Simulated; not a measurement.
**How AgCl (Chlorargyrite, Fm-3m) expands on warming**

Wanted: α(T), C_P(T) and B(T) of AgCl (Chlorargyrite) in the quasi-harmonic approximation.

What experiment has found for this phase:
- volume expansion coefficient 98.7 1e-6/K near room temperature (given in “Descriptors for thermal expansion in solids”, 2017, arXiv:1701.03966)
- heat capacity C_P per formula unit 53 J/mol/K near room temperature (given in “High-Throughput Prediction of Finite-Temperature Properties using the Quasi-Harmonic Approximation”, 2016, arXiv:1603.06924)

Method: DFT RPBE, scalar-relativistic, plane waves, PAW.

The database entry behind the starting cell differs from later determinations by our own check (an axis about 1.4 % short against later determinations), so it need not match the best structure at ambient conditions.

**1. The starting structure**

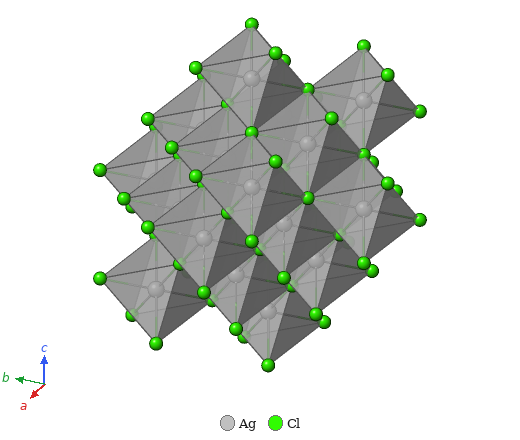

The starting structure, seen from a free direction (silver light grey, chlorine green). 2×1×1 cells are drawn. This picture shows the conventional cell, with its axes. Some periodic images of atoms are drawn too.

**2. A first coarse run**

Before spending time, one coarse run tells the gap and the pressure of the starting cell.

The input, input.yaml:

```yaml
crystal:
  lattice:
    - [0.0, 2.735, 2.735]
    - [2.735, 0.0, 2.735]
    - [2.735, 2.735, 0.0]
  atoms:
    - { symbol: Ag, position: [0.0, 0.0, 0.0] }
    - { symbol: Cl, position: [0.5, 0.5, 0.5] }
kpoints:
  mp_grid: { grid: [6, 6, 6] }
hamiltonian:
  xc: rpbe
scf:
  occupations: { method: gaussian, width: 0.1 }
output:
  forces: true
  stress: true
  eigenvalues: true
```

On the command line:

```console
$ dft run input.yaml --threads 2 --pin off --max-ram 5120MiB --backend cpu --events-out ev --progress --plain --runs-dir out
```

Numbers of over 12 decimals in the logs are rounded to 6 here.

The program printed:

```text
Engine: dft, aarch64-unknown-linux-gnu
Pseudopotentials: kind: paw
Pseudopotential: Ag, paw, valence charge 19, recommended cutoff 420 eV (normal), Ag.paw
Pseudopotential: Cl, paw, valence charge 7, recommended cutoff 420 eV (normal), Cl.paw
Functional definition: RPBE
  parameter kappa = 0.804
  parameter beta = 0.066725
  exchange = rpbe_x(kappa = kappa, mu = beta*pi^2/3)
  correlation = pbe_c(beta = beta)
Crystal: 2 atoms, lattice volume = 40.917 Å³
Basis set: ecut = 420 eV, 821 PW (Γ), exchange–correlation on 54×54×54 points (8 copies of the dense FFT grid, shifted against one another)
Bands: 17, of which v1, the nominal top of the filled ones, is band 13 counted from 1 (12 counted from 0)
Symmetry: 48 space group operations
Space group: Fm-3m (ITA 225), of the structure as read, at distance tolerance 3.4e-5 Å
k-points: 16 of 216
Non-local potential: Ag, projectors of the file, l = 0: 3, l = 1: 2, l = 2: 2, l = 3: 1
Non-local potential: Cl, projectors of the file, l = 0: 2, l = 1: 2, l = 2: 2
PAW form: soft (Blöchl's): semilocal exchange-correlation on the pseudo side does not see the compensation charge
PAW frozen core: Ag, regenerated for the run's functional, and the local potential with it (the file was generated under x = pbe(κ = 0.804, μ = 0.219515), c = pbe(β = 0.066725))
PAW frozen core: Cl, regenerated for the run's functional, and the local potential with it (the file was generated under x = pbe(κ = 0.804, μ = 0.219515), c = pbe(β = 0.066725))
PAW one-centre angular grid: Ag, 590 points (default); XC on 64 Gauss nodes
PAW one-centre angular grid: Cl, 110 points (default); XC on 64 Gauss nodes
Initial density: superposition of atomic densities (neutral atoms: chi_scale 0, normalization atom), corrected by the library's trained network
Initial wavefunctions: pseudopotential atomic-orbital guess
Functional: x = rpbe, c = pbe(β = 0.066725)
SCF iter   1: F=—  HF=-8682.567992 eV  |F-HF|=—  |Δ(HF+E_count)|=         —  Δρ=4.17e-3  dr2=6.80e-3  ethr=1.77e-3  ⟨swp⟩=5.1  Hψ=1274  notcnv=0
preconditioner: auto → none  [insulator: Δε(μ)=1.115 eV  Ē_g=11.269 eV  σ=0.100 eV  W_gap=1.00  n_scr=14 (ndim 8)  ℏωp=24.6 eV  f_vac=0.026  D(μ)=0.00/eV (n_scr^D=0)  ε∞_Penn≈5.8]
SCF iter   2: F=—  HF=-8682.567392 eV  |F-HF|=—  |Δ(HF+E_count)|=   6.00e-4  Δρ=1.83e-3  dr2=7.58e-4  ethr=2.61e-5  ⟨swp⟩=2.6  Hψ=568  notcnv=0
SCF iter   3: F=—  HF=-8682.567289 eV  |F-HF|=—  |Δ(HF+E_count)|=   1.02e-4  Δρ=7.74e-4  dr2=1.66e-4  ethr=2.92e-6  ⟨swp⟩=2.4  Hψ=456  notcnv=0
SCF iter   4: F=—  HF=-8682.567304 eV  |F-HF|=—  |Δ(HF+E_count)|=   1.43e-5  Δρ=3.34e-4  dr2=4.52e-5  ethr=6.38e-7  ⟨swp⟩=2.4  Hψ=384  notcnv=0
SCF iter   5: F=—  HF=-8682.567297 eV  |F-HF|=—  |Δ(HF+E_count)|=   7.20e-6  Δρ=7.01e-5  dr2=2.39e-6  ethr=1.74e-7  ⟨swp⟩=2.2  Hψ=352  notcnv=0
SCF iter   6: F=-8682.567297 eV  HF=-8682.567297 eV  |F-HF|=1.07e-8  |Δ(HF+E_count)|=   6.91e-7  Δρ=6.82e-6  dr2=1.87e-8  ethr=3.85e-10  ⟨swp⟩=3.1  Hψ=1061  notcnv=0
SCF 1 converged in 6 iterations: F = -8682.567297 eV  dr2 = 1.87e-8
  greatest PAW one-centre occupation: 1.000 electrons in one spin orbital (limit 2), on the Ag atom at site 0 (counted from 0), in its partial waves of l = 1
SCF converged after 6 iterations
Free energy (F): -8682.567297 eV
Harris-Foulkes:  -8682.567297 eV  (|F-HF|=1.07e-8)
Internal energy: -8682.567297 eV  (E = F + TS)
E sigma→0 (E₀):  -8682.567297 eV
Fermi energy:    9.496227 eV
--- Per-component energies (eV) ---
  E_band       = -340.384937
  E_kinetic    = 690.870631
  E_local      = -3148.008294  (includes V_loc(G=0)·N_el)
  E_nonlocal   = 111.154690
  E_hartree    = 1386.919178
  E_xc         = -291.354051
  E_vxc        = -355.150579  (∫ρ·V_xc dr)
  E_paw        = -4576.204873  (= ΣΔE_a)
  E_vpaw       = -413.092483  (= ΣTr[D̂ρ^β])
  E_aug_tail   = 0.000426  (compensation charges beyond the density's cutoff)
  E_ewald      = -2855.792444
  E_core_change = -0.152561  (= ΣΔE_core)
  E_smearing   = -0.000000  (= −TS)
  E_closure    = -0.000000  (closes the sum)
  Σ components = -8682.567297   (vs F -8682.567297, Δ=0.00e0)
--- Forces (eV/Å), atoms counted from 1 ---
  atom   1  Ag    -0.00000000     0.00000000    -0.00000000
  atom   2  Cl     0.00000000    -0.00000000    -0.00000000
  max |Σ_I F_I| component: 4.01e-30 eV/Å
--- Stress (GPa, compression-positive) ---
        7.238823       0.000000      -0.000000
        0.000000       7.238823      -0.000000
       -0.000000      -0.000000       7.238823
  P = ⅓ Tr σ = 7.2388 GPa (72.388 kbar)
--- Band table (eV; the first three rows and the last of 16) ---
  k-point 0: bands = [... 9 lower, 6.3993, 6.4503, 6.4503, 6.4503, 10.0265, 19.6860, 19.6860, 19.6860]
  k-point 1: bands = [... 9 lower, 6.4558, 6.7165, 7.5546, 7.5546, 11.1757, 17.8743, 19.0682, 19.0682]
  k-point 2: bands = [... 9 lower, 6.6529, 6.9514, 8.5318, 8.5318, 12.8080, 16.1462, 17.3300, 17.3300]
  k-point 15: bands = [... 9 lower, 6.8847, 6.8952, 6.9061, 7.5617, 12.6291, 16.8224, 17.3190, 18.0684]
```

Elapsed: 1 s, on 2 threads of Arm Neoverse V1, shared host; peak memory 0.27 GiB; 1 s of CPU time.

Reading the cycles: dr2 is the Hartree energy of the density residual (eV), the measure of convergence; HF is the Harris–Foulkes estimate of the energy, which meets the free energy F at convergence.

This step gave:

* pressure: 7.239 GPa
* gap on the k-mesh: 1.079 eV
* volume per atom: 20.46 Å³

The start is under 7.2 GPa at this level and looks like an insulator or semiconductor on this mesh.

**3. Finding the static equilibrium**

The vibrations must be taken about the equilibrium of this functional, not about the starting cell, so the structure is relaxed.

input.yaml, the sections that differ from step 2:

```yaml
kpoints:
  mp_grid: { grid: [8, 8, 8] }
scf:
  occupations: { method: gaussian, width: 0.02 }
output:
  forces: true
  stress: true
  eigenvalues: true
  write_density: true
  write_potential: true
  elf: true
  volumetric_format: npy
relax:
  adjacent_minimum: "off"
  f_tol: 0.005
  max_steps: 80
  cell: { stress_tol: 0.05 }
# crystal, hamiltonian: as in step 2
```

The program printed:

```text
[...]
Crystal: 2 atoms, lattice volume = 40.917 Å³
Basis set: ecut = 420 eV, 821 PW (Γ), exchange–correlation on 54×54×54 points (8 copies of the dense FFT grid, shifted against one another)
Bands: 17, of which v1, the nominal top of the filled ones, is band 13 counted from 1 (12 counted from 0)
Symmetry: 48 space group operations
[...]
k-points: 29 of 512
[...]
SCF iter   1: F=—  HF=-8682.568437 eV  |F-HF|=—  |Δ(HF+E_count)|=         —  Δρ=4.15e-3  dr2=6.71e-3  ethr=1.77e-3  ⟨swp⟩=5.4  Hψ=2412  notcnv=0
[...]
SCF iter   6: F=-8682.567799 eV  HF=-8682.567799 eV  |F-HF|=1.13e-8  |Δ(HF+E_count)|=   6.84e-7  Δρ=6.63e-6  dr2=1.77e-8  ethr=3.85e-10  ⟨swp⟩=6.2  Hψ=3071  notcnv=0
SCF 1 converged in 6 iterations: F = -8682.567799 eV  dr2 = 1.77e-8
[...]
relax step   1: F+E_penalty+E_count = -8682.56779886 eV  Δ(F+E_penalty+E_count) = +0.000e0 eV  max|allowed force component| = 4.049e-29 eV/Å  Δτ_max = 0.0000 Å  P = +7.229 GPa  Ω = 40.917 Å³  (6 SCF iters, dr2 threshold 1.00e-7 eV, accepted)
Crystal: 2 atoms, lattice volume = 47.003 Å³
Basis set: ecut = 420 eV, 941 PW (Γ), exchange–correlation on 54×54×54 points (8 copies of the dense FFT grid, shifted against one another)
[...]
iter 1 solved again at ethr=7.51e-5 eV; its pass at ethr=3.10e-3 eV (dr2=1.95e-2 eV) is discarded
[...]
SCF iter   6: F=-8682.699561 eV  HF=-8682.699561 eV  |F-HF|=5.55e-8  |Δ(HF+E_count)|=   4.07e-6  Δρ=5.60e-6  dr2=1.36e-8  ethr=7.69e-10  ⟨swp⟩=10.3  Hψ=3544  notcnv=0
SCF 2 converged in 6 iterations: F = -8682.699561 eV  dr2 = 1.36e-8
relax step   2: F+E_penalty+E_count = -8682.69956092 eV  Δ(F+E_penalty+E_count) = -1.318e-1 eV  max|allowed force component| = 3.050e-29 eV/Å  Δτ_max = 0.0000 Å  P = +0.664 GPa  Ω = 47.003 Å³  energy of the carried Pulay correction = -1.490e-3 eV  (6 SCF iters, dr2 threshold 2.00e-7 eV, accepted)
Crystal: 2 atoms, lattice volume = 47.721 Å³
[...]
SCF iter   5: F=-8682.701284 eV  HF=-8682.701284 eV  |F-HF|=4.13e-8  |Δ(HF+E_count)|=   1.14e-7  Δρ=6.04e-6  dr2=1.38e-8  ethr=7.69e-10  ⟨swp⟩=8.5  Hψ=3265  notcnv=0
SCF 3 converged in 5 iterations: F = -8682.701284 eV  dr2 = 1.38e-8
relax step   3: F+E_penalty+E_count = -8682.70128384 eV  Δ(F+E_penalty+E_count) = -1.723e-3 eV  max|allowed force component| = 4.832e-30 eV/Å  Δτ_max = 0.0000 Å  P = +0.181 GPa  Ω = 47.721 Å³  energy of the carried Pulay correction = -1.644e-3 eV  (5 SCF iters, dr2 threshold 2.00e-7 eV, accepted)
[...]
relax step   4: F+E_penalty+E_count = -8682.70138619 eV  Δ(F+E_penalty+E_count) = -1.024e-4 eV  max|allowed force component| = 1.643e-29 eV/Å  Δτ_max = 0.0000 Å  P = +0.008 GPa  Ω = 47.995 Å³  energy of the carried Pulay correction = -1.702e-3 eV  (4 SCF iters, dr2 threshold 8.19e-8 eV, accepted)
Basis set: ecut = 420 eV, 941 PW (Γ), exchange–correlation on 60×60×60 points (8 copies of the dense FFT grid, shifted against one another)
[...]
SCF iter   7: F=-8682.702571 eV  HF=-8682.702571 eV  |F-HF|=1.16e-10  |Δ(HF+E_count)|=  8.73e-10  Δρ=1.49e-7  dr2=6.60e-12  ethr=1.00e-12  ⟨swp⟩=4.0  Hψ=2329  notcnv=0
SCF 5 converged in 7 iterations: F = -8682.702571 eV  dr2 = 6.60e-12
relax step   5: F+E_penalty+E_count = -8682.70257148 eV  Δ(F+E_penalty+E_count) = -1.185e-3 eV  max|allowed force component| = 2.508e-29 eV/Å  Δτ_max = 0.0000 Å  P = -0.004 GPa  Ω = 47.995 Å³  stress off target by 4.48e-3 GPa  SCF on the basis re-selected at this cell (its energy is not comparable with the rows above)  (7 SCF iters)
basis re-selected at this cell: Δ(F+E_penalty+E_count) = -1.185e-3 eV, ΔP = -0.012 GPa vs the last step (what re-selecting the basis moved, of the pressure what is left beyond the Pulay correction that the steps carried, after the strain that the cell walked since its last selection, with what the two solves' SCF thresholds leave and, on support functions, any second-order correction that the steps lacked; it is no measure of the basis error at this ecutwfc). The dense FFT grid was sized anew with the basis: this SCF ran on 30×30×30 points, the steps before it on 27×27×27, so part of this shift can come from that change (see relax.cell in the input reference). [rest of the remark cut]
SCF converged after 7 iterations
Free energy (F): -8682.702571 eV
[...]
Internal energy: -8682.702571 eV  (E = F + TS)
E sigma→0 (E₀):  -8682.702571 eV
Fermi energy:    6.942086 eV
[...]
--- Stress (GPa, compression-positive) ---
       -0.004475      -0.000000      -0.000000
       -0.000000      -0.004475       0.000000
       -0.000000       0.000000      -0.004475
  P = ⅓ Tr σ = -0.0045 GPa (-0.045 kbar)
--- Band table (eV; the first three rows and the last of 29) ---
  k-point 0: bands = [... 9 lower, 4.3879, 4.5113, 4.5113, 4.5113, 7.5254, 17.2276, 17.2276, 17.2276]
  k-point 1: bands = [... 9 lower, 4.3925, 4.5963, 5.1102, 5.1102, 8.1442, 15.9859, 16.8673, 16.8673]
  k-point 2: bands = [... 9 lower, 4.4826, 4.7051, 5.7260, 5.7260, 9.3591, 14.3206, 15.6337, 15.6337]
  k-point 28: bands = [... 9 lower, 4.7023, 4.7071, 4.7071, 5.4391, 10.5171, 14.3808, 14.3808, 14.4397]
--- Relaxed structure (4 steps of the walk, 4 accepted, 1 SCFs on fresh bases) ---
  F+E_penalty+E_count = -8682.70257148 eV   max|allowed force component| = 2.508e-29 eV/Å   (the final SCF, on the basis selected at the relaxed cell)
  cell:  # Å, volume = 47.9949 Å³
    - [0, 2.884398, 2.884398]
    - [2.884398, 0, 2.884398]
    - [2.884398, 2.884398, 0]
  atoms:
    - { symbol: Ag, position: [0, 0, 0] }
    - { symbol: Cl, position: [0.500000, 0.500000, 0.500000] }
```

Elapsed: 4.2 s, on 2 threads; peak memory 0.32 GiB.

The steps of the relaxation:

```csv
step,energy less that of the first step (eV),largest force component (eV/Å),pressure (GPa),volume (Å³)
1,0.0000,0.0000,7.23,40.92
2,-0.1318,0.0000,0.66,47.00
3,-0.1335,0.0000,0.18,47.72
4,-0.1336,0.0000,0.01,47.99
5*,-0.1348,0.0000,0.00,47.99
```

Relaxation steps marked * repeat the geometry before them on a plane-wave basis chosen anew for their cell, so energy and pressure can jump there.

The run keeps the 48 symmetry operations that it works with, so distortions that break them were not tested.

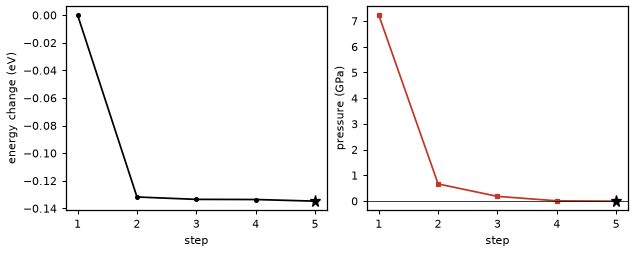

Energy and pressure along the relaxation. Stars mark steps on a basis chosen anew.

```csv
"conventional cell, symmetrised",before,after,change
a (Å),5.470,5.769,+5.5 %
b (Å),5.470,5.769,+5.5 %
c (Å),5.470,5.769,+5.5 %
volume (Å³/atom),20.46,24.00,+17.3 %
```

The relaxed structure:

```cif
data_structure
_symmetry_space_group_name_H-M 'P 1'
_symmetry_Int_Tables_number 1
_cell_length_a 4.0792
_cell_length_b 4.0792
_cell_length_c 4.0792
_cell_angle_alpha 60.000
_cell_angle_beta 60.000
_cell_angle_gamma 60.000
_cell_volume 47.99
loop_
_atom_site_label
_atom_site_type_symbol
_atom_site_fract_x
_atom_site_fract_y
_atom_site_fract_z
_atom_site_occupancy
Ag1 Ag 0.00000 0.00000 0.00000 1
Cl2 Cl 0.50000 0.50000 0.50000 1
```

Numbers from this step:

```
pressure          : -0.004475 GPa
gap on the k-mesh : 1.167 eV
volume per atom   : 24.00 Å³
```

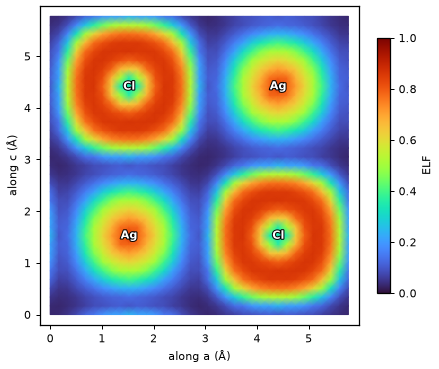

ELF in the ac plane of the conventional cell at fractional y = 0.000, with atoms of Ag and Cl within 0.2 Å of it. It is the smooth field of the valence electrons, not physical close to the nuclei. The map starts off the cell's origin, so that atoms lie inside it.

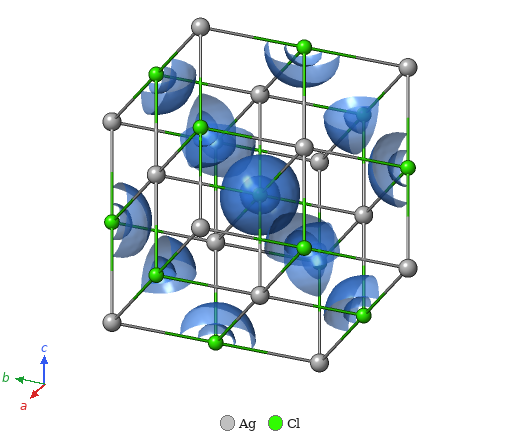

Surface of ELF = 0.79.

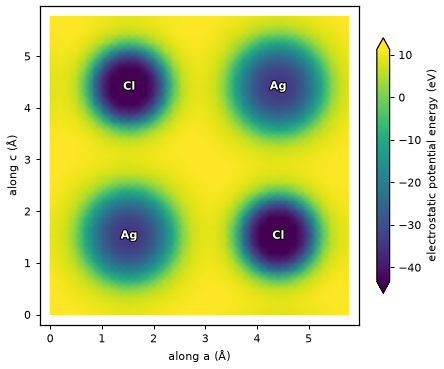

Electrostatic potential energy in the ac plane of the conventional cell at fractional y = 0.000, with atoms of Ag and Cl within 0.2 Å of it. With pseudopotentials it is smooth inside the atoms' cores, unlike the true potential. The map starts off the cell's origin, so that atoms lie inside it.

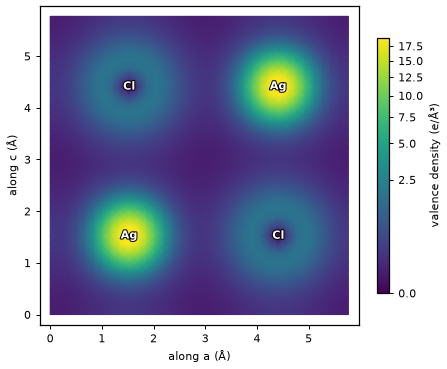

Valence density in the ac plane of the conventional cell at fractional y = 0.000, with atoms of Ag and Cl within 0.2 Å of it. It is the smooth field of the valence electrons, not physical close to the nuclei. The map starts off the cell's origin, so that atoms lie inside it. The colour scale is stretched toward low values.

The relaxation ends with a pressure of 0.00 GPa.

**4. A second relaxation**

The relaxation is run once more from where the first one ended, as the script does after a large change of volume or of the gap, with mesh and occupations reviewed.

input.yaml, the sections that differ from step 3:

```yaml
crystal:
  lattice:
    - [0.0, 2.8843977927, 2.8843977927]
    - [2.8843977927, 0.0, 2.8843977927]
    - [2.8843977927, 2.8843977927, 0.0]
  atoms:
    - { symbol: Ag, position: [0.0, 0.0, 0.0] }
    - { symbol: Cl, position: [0.5, 0.5, 0.5] }
output:
  forces: true
  stress: true
  eigenvalues: true
# kpoints, hamiltonian, scf, relax: as in step 3
```

The program printed:

```text
[...]
Crystal: 2 atoms, lattice volume = 47.995 Å³
Basis set: ecut = 420 eV, 941 PW (Γ), exchange–correlation on 60×60×60 points (8 copies of the dense FFT grid, shifted against one another)
Bands: 17, of which v1, the nominal top of the filled ones, is band 13 counted from 1 (12 counted from 0)
Symmetry: 48 space group operations
[...]
k-points: 29 of 512
[...]
k-point 28: bands = [... 9 lower, 4.7023, 4.7071, 4.7071, 5.4391, 10.5171, 14.3808, 14.3808, 14.4397]
--- Relaxed structure (1 steps of the walk, 1 accepted, 1 SCFs on fresh bases) ---
[...]
cell:  # Å, volume = 47.9949 Å³
    - [0.0, 2.8843977927, 2.8843977927]
    - [2.8843977927, 0.0, 2.8843977927]
    - [2.8843977927, 2.8843977927, 0.0]
  atoms:
    - { symbol: Ag, position: [0.0, 0.0, 0.0] }
    - { symbol: Cl, position: [0.5, 0.5, 0.5] }
[key lines of the parts left out:]
SCF converged after 4 iterations
Free energy (F): -8682.702571 eV
Fermi energy:    6.942080 eV
P = ⅓ Tr σ = -0.0045 GPa (-0.045 kbar)
```

Elapsed: 2.3 s, on 2 threads; peak memory 0.32 GiB.

Little changed from the start: no atom moved by 0.005 Å and no cell edge by 0.1 %.

Numbers from this step:

* pressure: -0.004464 GPa

**5. Relaxing to small residual forces and stress**

The thresholds are tightened for a last relaxation ahead of the phonons, and where mesh or smearing change with them the cell follows.

input.yaml, the sections that differ from step 4:

```yaml
scf:
  occupations: { method: fixed }
relax:
  adjacent_minimum: "off"
  f_tol: 0.001
  max_steps: 60
  cell: { stress_tol: 0.01 }
# crystal, kpoints, hamiltonian, output: as in step 4
```

The program printed:

```text
[...]
Crystal: 2 atoms, lattice volume = 47.995 Å³
Basis set: ecut = 420 eV, 941 PW (Γ), exchange–correlation on 60×60×60 points (8 copies of the dense FFT grid, shifted against one another)
Bands: 17, of which v1, the nominal top of the filled ones, is band 13 counted from 1 (12 counted from 0)
Symmetry: 48 space group operations
[...]
k-points: 29 of 512
[...]
k-point 28: bands = [... 9 lower, 4.7023, 4.7071, 4.7071, 5.4391, 10.5171, 14.3808, 14.3808, 14.4397]
--- Relaxed structure (1 steps of the walk, 1 accepted, 1 SCFs on fresh bases) ---
[...]
cell:  # Å, volume = 47.9949 Å³
    - [0.0, 2.8843977927, 2.8843977927]
    - [2.8843977927, 0.0, 2.8843977927]
    - [2.8843977927, 2.8843977927, 0.0]
  atoms:
    - { symbol: Ag, position: [0.0, 0.0, 0.0] }
    - { symbol: Cl, position: [0.5, 0.5, 0.5] }
[key lines of the parts left out:]
SCF converged after 6 iterations
Free energy (F): -8682.702571 eV
Fermi energy:    6.358065 eV
P = ⅓ Tr σ = -0.0045 GPa (-0.045 kbar)
```

The job ended after 1.9 s (2 threads; peak memory 0.31 GiB; 3.5 s of CPU time).

Little changed from the start: no atom moved by 0.005 Å and no cell edge by 0.1 %.

Numbers from this step:

```
pressure : -0.004471 GPa
```

The residual pressure is -0.0045 GPa, small enough for phonons.

(Continued in part 2 of 2.)

[Logs are printed without paths, hosts, clocks, repeated set-up lines and the standing remarks that a program may print on its own settings, such as how far it seeks lower states.]

[Hosts, paths, dates, database ids (printed as entryN), source tags and the programs' standing remarks are cut or masked in the printed files.]

[A step with changed settings may run another functional than the one named; its input shows which.]
